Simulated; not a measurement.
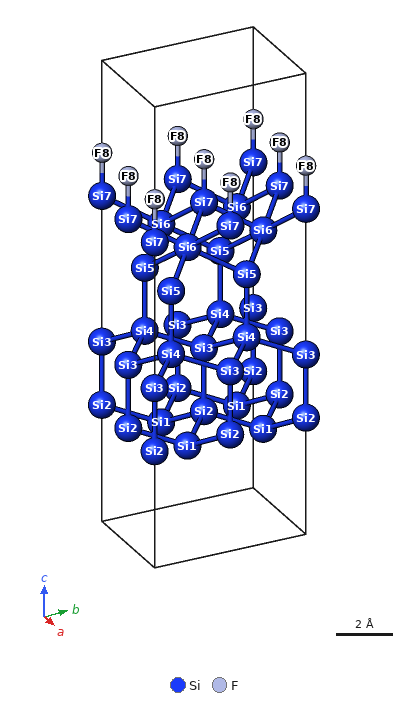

*The structure (ball-and-stick view of the 2 × 2 repeat of the cell, with the vacuum cut short, seen slightly off an axis; atoms are numbered from 1 in the order of the input). An atom can appear more than once, as a periodic image.*

Near neighbours in the periodic cell (some may lie outside the picture): Si has 3 Si at 2.35 Å; Si has 4 Si at 2.35 to 2.49 Å; Si has 6 Si at 2.49 to 2.51 Å; Si has 1 F at 1.61 Å and 3 Si at 2.51 Å; F has 1 Si at 1.61 Å.

## Single-point calculation of Si₇F (part 1 of 3)

- system: Si₇F (slab, 8 atoms in the cell)
- method: DFT, PBEsol, plane waves, PAW, spin-polarised

The structure derives from an entry of the Crystallography Open Database. Figures and captions count atoms from 1; the log counts them from 0 in places.

### Input
```yaml
crystal:
  lattice:
    - [3.8417168286, 0.0, 0.0]
    - [-1.9208584143, 3.3270243677, 0.0]
    - [0.0, 0.0, 27.6076844747]
  atoms:
    - { symbol: Si, position: [0.3333333333, 0.6666666667, 0.3078852922] }
    - { symbol: Si, position: [0.0, 0.0, 0.336289962] }
    - { symbol: Si, position: [0.0, 0.0, 0.4215039717] }
    - { symbol: Si, position: [0.6666809716, 0.3333640929, 0.4494635017] }
    - { symbol: Si, position: [0.6673686738, 0.3348304745, 0.5345335712] }
    - { symbol: Si, position: [0.3341017567, 0.6683033754, 0.5756714396] }
    - { symbol: Si, position: [0.0008868779, 0.0018917523, 0.6181816745], spin: 1.0 }
    - { symbol: F, position: [0.0012654479, 0.0026991957, 0.6763353726] }
basis:
  ecutwfc: 420
kpoints:
  mp_grid: { grid: [9, 9, 1] }
hamiltonian:
  xc: pbesol
scf:
  occupations: { method: cold, width: 0.001 }
output:
  forces: true
  eigenvalues: true
magnetization:
  spin_polarized: true
efield:
  axis: 3
  dipole_correction: true
  ramp_width: 0.04
```

Hardware: 2 threads of Intel Xeon (Granite Rapids), 32 GiB of memory available, shared host.

Launch command:
```bash
dft run input.yaml --threads 2 --pin off --max-ram 5120MiB --backend cpu --events-out ev --progress --plain --runs-dir out
```

### What the program printed
```
Engine: dft, x86_64-unknown-linux-gnu
Pseudopotentials: kind: paw
Pseudopotential: Si, paw, valence charge 4, recommended cutoff 420 eV (normal), Si.paw
Pseudopotential: F, paw, valence charge 7, recommended cutoff 420 eV (normal), F.paw
Functional definition: PBEsol
  exchange = pbesol_x
  correlation = pbesol_c
Crystal: 8 atoms, lattice volume = 352.867 Å³
Basis set: ecut = 420 eV, 6909 PW (Γ), exchange–correlation on 54×54×384 points (8 copies of the dense FFT grid, shifted against one another)
Bands: 26, of which v1, the nominal top of the filled ones, is band 18 counted from 1 (17 counted from 0)
Symmetry: 1 space group operations
k-points: 41 of 81 (time reversal used)
Non-local potential: Si, projectors of the file, l = 0: 2, l = 1: 2, l = 2: 2
Non-local potential: F, projectors of the file, l = 0: 2, l = 1: 2, l = 2: 1
PAW form: soft (Blöchl's): semilocal exchange-correlation on the pseudo side does not see the compensation charge
PAW frozen core: Si, regenerated for the run's functional, and the local potential with it (the file was generated under x = pbe(κ = 0.804, μ = 0.2195149727645171), c = pbe(β = 0.06672455060314922))
PAW frozen core: F, regenerated for the run's functional, and the local potential with it (the file was generated under x = pbe(κ = 0.804, μ = 0.2195149727645171), c = pbe(β = 0.06672455060314922))
PAW one-centre angular grid: Si, 110 points (default); XC on 64 Gauss nodes
PAW one-centre angular grid: F, 110 points (default); XC on 64 Gauss nodes
Initial density: superposition of atomic densities (neutral atoms: chi_scale 0, normalization atom)
Starting moments: Σ|m| = 1 μB on 1 of 8 sites
Initial wavefunctions: pseudopotential atomic-orbital guess
Functional: x = pbesol(κ = 0.804, μ = 0.12345679012345678), c = pbesol(β = 0.046)
```

Time and hardware: the run behind this (8 atoms in its input) needed 42 s (wall time) on 2 threads of Intel Xeon 6975P-C (Granite Rapids). The machine was shared, so the time is rough. The program was a development build.
